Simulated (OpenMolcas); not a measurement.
# Ni²⁺: multiconfigurational calculation

- system: Ni²⁺, among 4 point charges of −1.5 e at 1.8 Å, tetrahedron (Td), whose field is part of the energies.
- method: state-averaged CASSCF, active space 8 electrons in the shell 3d, basis ANO-RCC-VDZP, DKH2 scalar Hamiltonian, spin-orbit coupling by RASSI with atomic mean-field integrals (OpenMolcas)

## Summary

- outcome: converged
- energy of the lowest spin-free term: −1521.73292 hartree
- energy of the lowest spin-orbit level: −1521.73768 hartree
- largest spread among components of a term: 0.0 cm⁻¹
- hardware: 1 thread of Arm Neoverse V2, 24 GiB of memory available, shared host
- wall time: 6 s

## Remarks

Without dynamic correlation the splittings between terms come out too large, often by 20 to 50 %. To bear in mind: point charges lack covalency, field too small at true ligand charges.

## The input
```
&GATEWAY
Coord
1

Ni 0.0 0.0 0.0
Basis=ANO-RCC-VDZP
Group=NoSym
NoMove
AngMom=0.0 0.0 0.0
AMFI
XField
4 Angstrom 0
1.039230 1.039230 1.039230 -1.500000
1.039230 -1.039230 -1.039230 -1.500000
-1.039230 1.039230 -1.039230 -1.500000
-1.039230 -1.039230 1.039230 -1.500000
&SEWARD
&RASSCF
FileOrb=start.orb
Symmetry=1
Spin=3
nActEl=8 0 0
Inactive=9
Ras2=5
CIRoot=10 10 1
SDav=10
CIMx=300
Iter=120 100
PrWF=0.3
OrbListing=Nothing
MaxOrb=0
>>> COPY $Project.JobIph JOB001
&RASSCF
FileOrb=start.orb
Symmetry=1
Spin=1
nActEl=8 0 0
Inactive=9
Ras2=5
CIRoot=15 15 1
SDav=15
CIMx=300
Iter=120 100
PrWF=0.3
OrbListing=Nothing
MaxOrb=0
>>> COPY $Project.JobIph JOB002
&RASSI
NrOfJobIphs=2 10 15
1 2 3 4 5 6 7 8 9 10
1 2 3 4 5 6 7 8 9 10 11 12 13 14 15
IphNames
JOB001
JOB002
EJob
SpinOrbit
DIPRint=1.0
SOCoupling=1000.0
Subsets=2
Property=9
'ANGMOM' 1 'ANGMOM' 2 'ANGMOM' 3 'MLTPL  1' 1 'MLTPL  1' 2 'MLTPL  1' 3
'AMFI' 1 'AMFI' 2 'AMFI' 3
SOProperty=3
'ANGMOM' 1 'ANGMOM' 2 'ANGMOM' 3
```

The file start.orb holds starting orbitals from an earlier step. A driver script formed the levels outside the program, from RASSI's spin-orbit matrix and the active-space energies, averaged over the components of each term or state.

Run as:
```bash
OMP_NUM_THREADS=1 MOLCAS_MEM=1689 MOLCAS_PROJECT=a pymolcas a.inp > a.log  # once for each step of the input, in one work folder
```

## Log (extracts)
```
--- SEWARD ---
Basis set label: NI.ANO-RCC...5S4P2D1F.

      Electronic valence basis set:
      ------------------
      Associated Effective Charge  28.000000 au
      Associated Actual Charge     28.000000 au
      Nuclear Model: Point charge

      Shell  nPrim  nBasis  Cartesian Spherical Contaminant
         s      21       5        X
         p      15       4        X
         d      10       2                 X
         f       6       1                 X
                  Relativistic Douglas-Kroll-Hess integrals:
                    - DKH order of Hamiltonian: 2
                    - DKH order of Properties : 0
                  Atomic mean-field integrals
--- RASSCF ---
Wave function specifications:
      -----------------------------

      Number of closed shell electrons          18
      Number of electrons in active shells       8
      Max number of holes in RAS1 space          0
      Max nr of electrons in RAS3 space          0
      Number of inactive orbitals                9
      Number of active orbitals                  5
      Number of secondary orbitals              20
      Spin quantum number                      1.0
      State symmetry                             1
Orbital specifications:
      -----------------------

      Symmetry species                           1
                                                 a
      Frozen orbitals                            0
      Inactive orbitals                          9
      Active orbitals                            5
      RAS1 orbitals                              0
      RAS2 orbitals                              5
      RAS3 orbitals                              0
      Secondary orbitals                        20
      Deleted orbitals                           0
      Number of basis functions                 34
      Number of CSFs                            10
      Number of root(s) required                10
      Iter CI   SX   CI       RASSCF       Energy    max ROT     max BLB   max BLB  Level Ln srch  Step   QN
          iter iter root      energy       change     param      element    value   shift minimum  type update
 Nr of preliminary CI iterations:   1
      Total energies have been shifted. Add                -1000.00 au
        1   1    7    0  -521.61561646    0.00E+00  -8.56E-02   11  24 1  3.11E-01*  0.00   0.00    SX    NO
        2   1    7    0  -521.64505032   -2.94E-02*  6.40E-02    9  22 1  2.80E-01*  0.29   0.00    SX    NO
        3   1    7    0  -521.66784220   -2.28E-02* -5.53E-02    9  22 1 -2.14E-01*  0.01   0.00    SX    NO
        4   1    7    0  -521.67102484   -3.18E-03*  4.96E-02    8  21 1  1.94E-01*  0.24   0.00    SX    NO
        5   1    7    0  -521.68034630   -9.32E-03* -2.03E-02    9  22 1 -1.71E-01*  0.03   0.55    LS   YES
        6   1    7    0  -521.70148434   -2.11E-02*  1.96E-03    9  22 1 -2.02E-02*  0.12   1.11    QN   YES
        7   1    6    0  -521.70172910   -2.45E-04* -1.07E-03   10  19 1  1.42E-03*  0.12   1.08    QN   YES
        8   1    5    0  -521.70173613   -7.02E-06* -4.85E-04   13  18 1  4.66E-04*  0.12   1.36    QN   YES
        9   1    5    0  -521.70173693   -8.08E-07*  1.83E-05    8  21 1  1.17E-04*  0.12   1.05    QN   YES
       10   1    3    0  -521.70173694   -7.40E-09   3.47E-06    9  22 1  1.52E-05   0.12   1.13    QN   YES
      Convergence after 10 iterations
       11   1    3    0  -521.70173694   -2.27E-10   3.47E-06   14  27 1  3.10E-06   0.12   1.13    QN   YES
      Natural orbitals and occupation numbers for root  1
      sym 1:   1.904940   1.095060   1.095060   1.904940   2.000000
      Natural orbitals and occupation numbers for root  2
      sym 1:   1.133231   1.133231   2.000000   1.866769   1.866769
      Natural orbitals and occupation numbers for root  3
      sym 1:   1.119474   1.880526   2.000000   1.119474   1.880526
::    RASSCF root number  1 Total energy:  -1521.73292283
::    RASSCF root number  2 Total energy:  -1521.73292283
::    RASSCF root number  3 Total energy:  -1521.73292283
::    RASSCF root number  4 Total energy:  -1521.72641614
::    RASSCF root number  5 Total energy:  -1521.72641614
::    RASSCF root number  6 Total energy:  -1521.72641614
::    RASSCF root number  7 Total energy:  -1521.71845769
::    RASSCF root number  8 Total energy:  -1521.64029827
::    RASSCF root number  9 Total energy:  -1521.64029827
::    RASSCF root number 10 Total energy:  -1521.64029827
--- RASSCF ---
Wave function specifications:
      -----------------------------

      Number of closed shell electrons          18
      Number of electrons in active shells       8
      Max number of holes in RAS1 space          0
      Max nr of electrons in RAS3 space          0
      Number of inactive orbitals                9
      Number of active orbitals                  5
      Number of secondary orbitals              20
      Spin quantum number                      0.0
      State symmetry                             1
Orbital specifications:
      -----------------------

      Symmetry species                           1
                                                 a
      Frozen orbitals                            0
      Inactive orbitals                          9
      Active orbitals                            5
      RAS1 orbitals                              0
      RAS2 orbitals                              5
      RAS3 orbitals                              0
      Secondary orbitals                        20
      Deleted orbitals                           0
      Number of basis functions                 34
      Number of CSFs                            15
      Number of root(s) required                15
      Iter CI   SX   CI       RASSCF       Energy    max ROT     max BLB   max BLB  Level Ln srch  Step   QN
          iter iter root      energy       change     param      element    value   shift minimum  type update
 Nr of preliminary CI iterations:   1
      Total energies have been shifted. Add                -1000.00 au
        1   1    6    0  -521.61744220    0.00E+00   3.36E-03   11  24 1 -1.13E-02*  0.12   0.00    SX    NO
        2   1    6    0  -521.61750354   -6.13E-05* -2.39E-03    8  22 1 -1.15E-02*  0.11   0.00    SX    NO
        3   1    6    0  -521.61751163   -8.09E-06* -2.44E-03    8  22 1  9.00E-03*  0.12   0.00    SX    NO
        4   1    6    0  -521.61751817   -6.54E-06* -2.30E-03    8  22 1 -8.96E-03*  0.11   0.00    SX    NO
        5   1    6    0  -521.61752323   -5.06E-06* -1.12E-03    8  22 1  8.50E-03*  0.12   0.51    LS   YES
        6   1    4    0  -521.61758102   -5.78E-05* -2.64E-05   11  24 1 -5.48E-05   0.12   1.01    QN   YES
        7   1    4    0  -521.61758103   -7.01E-09   1.40E-05   11  17 1  1.39E-05   0.12   1.31    QN   YES
      Convergence after  7 iterations
        8   1    4    0  -521.61758103   -8.00E-10   1.40E-05   12  25 1  2.88E-06   0.12   1.31    QN   YES
      Natural orbitals and occupation numbers for root  1
      sym 1:   1.614389   1.361174   1.650900   1.999514   1.374024
      Natural orbitals and occupation numbers for root  2
      sym 1:   1.368629   1.629299   1.999985   1.366370   1.635717
      Natural orbitals and occupation numbers for root  3
      sym 1:   1.480211   1.474448   1.519250   1.526092   1.999999
::    RASSCF root number  1 Total energy:  -1521.65771534
::    RASSCF root number  2 Total energy:  -1521.65771534
::    RASSCF root number  3 Total energy:  -1521.65771534
::    RASSCF root number  4 Total energy:  -1521.65485342
::    RASSCF root number  5 Total energy:  -1521.65485342
::    RASSCF root number  6 Total energy:  -1521.61734000
::    RASSCF root number  7 Total energy:  -1521.61734000
::    RASSCF root number  8 Total energy:  -1521.61734000
::    RASSCF root number  9 Total energy:  -1521.61359858
::    RASSCF root number 10 Total energy:  -1521.61359858
::    RASSCF root number 11 Total energy:  -1521.61359858
::    RASSCF root number 12 Total energy:  -1521.61326836
::    RASSCF root number 13 Total energy:  -1521.61326836
::    RASSCF root number 14 Total energy:  -1521.61226522
::    RASSCF root number 15 Total energy:  -1521.44924484
--- RASSI ---
SPIN-FREE ENERGIES:
  (Shifted by EMIN (a.u.) =      -1521.7329228347)

 SF State       Relative EMIN(au)   Rel lowest level(eV)    D:o, cm**(-1)      L_eff

     1             0.0000000000        0.0000000000              0.0000         3.0
     2             0.0000000000        0.0000000000              0.0000         3.0
     3             0.0000000000        0.0000000000              0.0000         3.0
     4             0.0065066962        0.1770562242           1428.0548         3.0
     5             0.0065066962        0.1770562242           1428.0548         3.0
     6             0.0065066962        0.1770562242           1428.0548         3.0
     7             0.0144651481        0.3936167309           3174.7330         3.0
    11             0.0752074930        2.0465001419          16506.1368         2.0
    12             0.0752074930        2.0465001419          16506.1368         2.0
    13             0.0752074930        2.0465001419          16506.1368         2.0
    14             0.0780694112        2.1243769026          17134.2552         2.1
    15             0.0780694112        2.1243769026          17134.2552         2.1
    10             0.0926245638        2.5204427806          20328.7420         1.0
     8             0.0926245638        2.5204427806          20328.7420         1.0
     9             0.0926245638        2.5204427806          20328.7420         1.0
    16             0.1155828376        3.1451692385          25367.5007         4.0
    17             0.1155828376        3.1451692385          25367.5007         4.0
    18             0.1155828376        3.1451692385          25367.5007         4.0
    19             0.1193242571        3.2469784483          26188.6473         4.0
    20             0.1193242571        3.2469784483          26188.6473         4.0
    21             0.1193242571        3.2469784483          26188.6473         4.0
    22             0.1196544708        3.2559640219          26261.1209         3.9
    23             0.1196544708        3.2559640219          26261.1209         3.9
    24             0.1206576131        3.2832609146          26481.2852         4.0
    25             0.2836779915        7.7192713953          62260.1226         0.0
     Dipole printing threshold changed to   1.00000000E+00

++ Dipole transition strengths (spin-free states):
   -----------------------------------------------
     for osc. strength at least  1.00000000E+00

  ( Max oscillator strength is only    2.7142920414923864E-006 )
--
Eigenvalues of complex Hamiltonian:
   -----------------------------------
  (Shifted by EMIN (a.u.) =      -1521.7329228347)

 SO State       Relative EMIN(au)   Rel lowest level(eV)    D:o, cm**(-1)     J-value

     1            -0.0047538375        0.0000000000              0.0000         3.2
     2            -0.0034139932        0.0364590204            294.0618         2.4
     3            -0.0034139932        0.0364590204            294.0618         3.5
     4            -0.0034139932        0.0364590204            294.0618         3.3
     5            -0.0015688800        0.0866671086            699.0174         3.3
     6            -0.0015688800        0.0866671086            699.0174         2.8
     7             0.0005535726        0.1444219865           1164.8419         2.9
     8             0.0005535726        0.1444219865           1164.8419         2.7
     9             0.0005535726        0.1444219865           1164.8419         2.7
    10             0.0066302064        0.3097756153           2498.5088         2.5
    11             0.0066302064        0.3097756153           2498.5088         2.5
    12             0.0066302064        0.3097756153           2498.5088         2.5
    13             0.0067213139        0.3122547750           2518.5046         2.4
    14             0.0067213139        0.3122547750           2518.5046         2.3
    15             0.0067213139        0.3122547750           2518.5046         2.7
    16             0.0080699337        0.3489525899           2814.4924         2.4
    17             0.0092383978        0.3807481193           3070.9407         1.5
    18             0.0092383978        0.3807481193           3070.9407         2.0
    19             0.0164338322        0.5765458626           4650.1560         2.1
    20             0.0164338322        0.5765458626           4650.1560         1.8
    21             0.0164338322        0.5765458626           4650.1560         2.1
    22             0.0744337136        2.1548030370          17379.6586         1.8
    23             0.0744337136        2.1548030370          17379.6586         1.3
    24             0.0744337136        2.1548030370          17379.6586         1.6
    25             0.0768987483        2.2218800495          17920.6712         1.8
    26             0.0768987483        2.2218800495          17920.6712         1.4
    27             0.0922208905        2.6388167800          21283.4927         1.8
    28             0.0922208905        2.6388167800          21283.4927         1.8
    29             0.0922208905        2.6388167800          21283.4927         1.0
    30             0.0925218283        2.6470057126          21349.5409         2.0
    31             0.0925218283        2.6470057127          21349.5409         1.0
    32             0.0941806186        2.6921436959          21713.6033         0.6
    33             0.0941806186        2.6921436959          21713.6033         0.6
    34             0.0941806186        2.6921436959          21713.6033         1.0
    35             0.0954266715        2.7260505249          21987.0803         0.0
    36             0.1156777608        3.2771107380          26431.6806         3.0
    37             0.1156777608        3.2771107380          26431.6806         3.2
    38             0.1156777608        3.2771107380          26431.6806         3.3
    39             0.1194043404        3.3785161336          27249.5703         3.1
    40             0.1194043404        3.3785161336          27249.5703         2.6
    41             0.1194043404        3.3785161336          27249.5703         3.8
Weights of the five most important spin-orbit-free states for each spin-orbit state.

 SO State  Total energy (au)           Spin-free states, spin, and weights
 -------------------------------------------------------------------------------------------------------
    1        -0.004754       3 1.0  0.3331    2 1.0  0.3331    1 1.0  0.3331   24 0.0  0.0006    9 1.0  0.0000
    2        -0.003414       2 1.0  0.4317    3 1.0  0.4297    5 1.0  0.0450    1 1.0  0.0367    6 1.0  0.0341
    3        -0.003414       1 1.0  0.4425    3 1.0  0.3957    2 1.0  0.0599    4 1.0  0.0473    5 1.0  0.0375
    4        -0.003414       1 1.0  0.4189    2 1.0  0.4065    3 1.0  0.0727    6 1.0  0.0507    4 1.0  0.0318
    5        -0.001569       3 1.0  0.3958    6 1.0  0.1710    2 1.0  0.1493    1 1.0  0.1135    4 1.0  0.1133
    6        -0.001569       1 1.0  0.3255    2 1.0  0.2898    5 1.0  0.1708    4 1.0  0.1137    6 1.0  0.0559
    7         0.000554       3 1.0  0.3689    2 1.0  0.3078    5 1.0  0.1153    6 1.0  0.0659    1 1.0  0.0587
    8         0.000554       3 1.0  0.3561    1 1.0  0.3021    5 1.0  0.0931    4 1.0  0.0847    2 1.0  0.0771
    9         0.000554       1 1.0  0.3745    2 1.0  0.3505    6 1.0  0.1119    4 1.0  0.0964    5 1.0  0.0302
   10         0.006630       6 1.0  0.2824    5 1.0  0.1750    7 1.0  0.1734    4 1.0  0.1103    2 1.0  0.1009
   11         0.006630       4 1.0  0.2259    7 1.0  0.1734    5 1.0  0.1721    6 1.0  0.1697    2 1.0  0.1113
   12         0.006630       4 1.0  0.2315    5 1.0  0.2206    7 1.0  0.1734    1 1.0  0.1330    6 1.0  0.1156
```

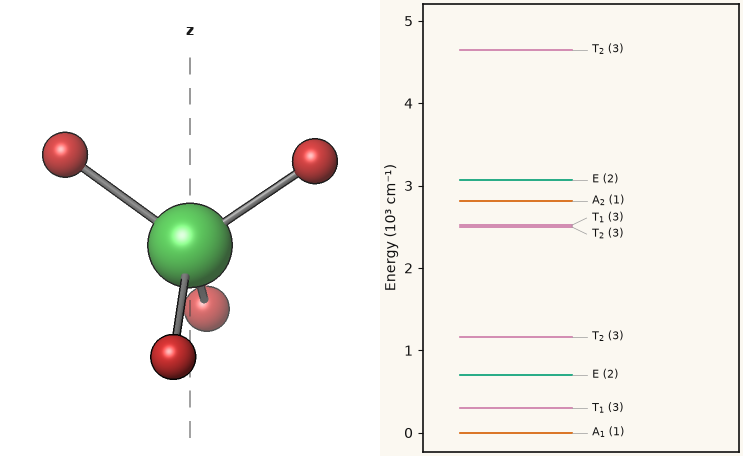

Ni²⁺ (3d⁸) among 4 point charges of −1.5 e at 1.8 Å, arranged as: tetrahedron (Td), with its levels. Labels give the representation in O, Td, D4 or D3 as the site allows (double group for half-integer spin) where it could be assigned and, in brackets, the degeneracy; spin-free states, where drawn, share the zero of the spin-orbit levels. The ground level is A₁, non-degenerate, 100 % from states of spin multiplicity 3. The next level lies at 294 cm⁻¹ (T₁).
